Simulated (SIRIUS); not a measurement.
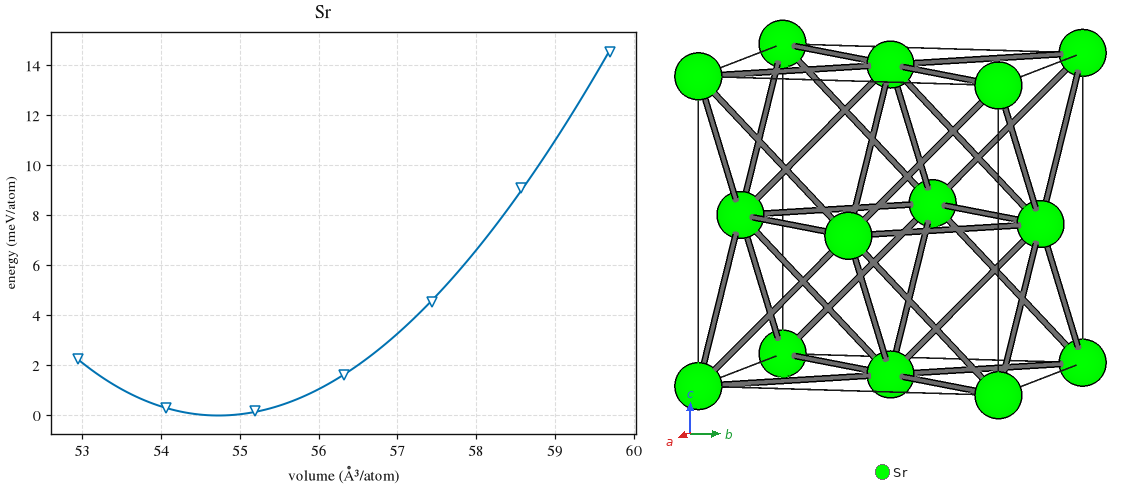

The plot gives the computed energy against volume for Sr, space group Fm-3m (No. 225). The conventional cell is drawn beside the plot.

Structure:
```
CELL_PARAMETERS angstrom
4.30253 0.00000 0.00000
2.15127 3.72610 0.00000
2.15127 1.24203 3.51300
ATOMIC_POSITIONS crystal
Sr 0.00000 0.00000 0.00000
```

How it was computed, with SIRIUS 7.12.0: all-electron LAPW DFT, no spin polarisation; energies at scaled volumes of the given cell, shape and fractions fixed, counted from the fit's minimum, third-order Birch-Murnaghan fit. Level: PBE.

k mesh 8×8×8; occupations Fermi–Dirac; smearing width 0.05 eV; potentials all electron FP LAPW; program settings basis apw+lo standard, gk cutoff 3.31 1/bohr, pw cutoff 20 1/bohr.

This calculation gives: equilibrium volume 54.73 Å³/atom and bulk modulus 11.8 GPa.

Now the level changes from PBE to PBE with D3. How do these quantities change?

The equilibrium volume falls from 54.73 to 53.73 Å³/atom (−1.8 %) and the bulk modulus falls from 11.8 to 10.7 GPa (−9.3 %).

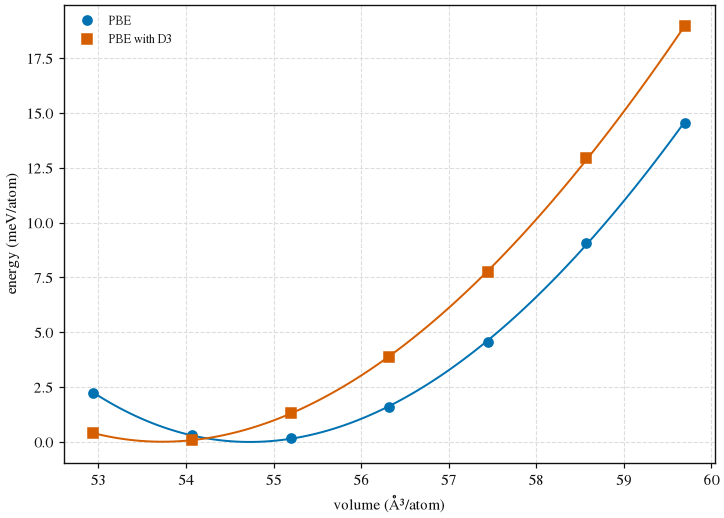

The two results together.

V0 and the bulk modulus come from third-order Birch–Murnaghan fits.

Wall time of the runs: PBE equation of state, 3.7 min; PBE+D3 equation of state, 3.7 min. They ran on one thread of Arm Neoverse V1. Each time covers all that its run computed. The hosts were shared, so the times are rough.
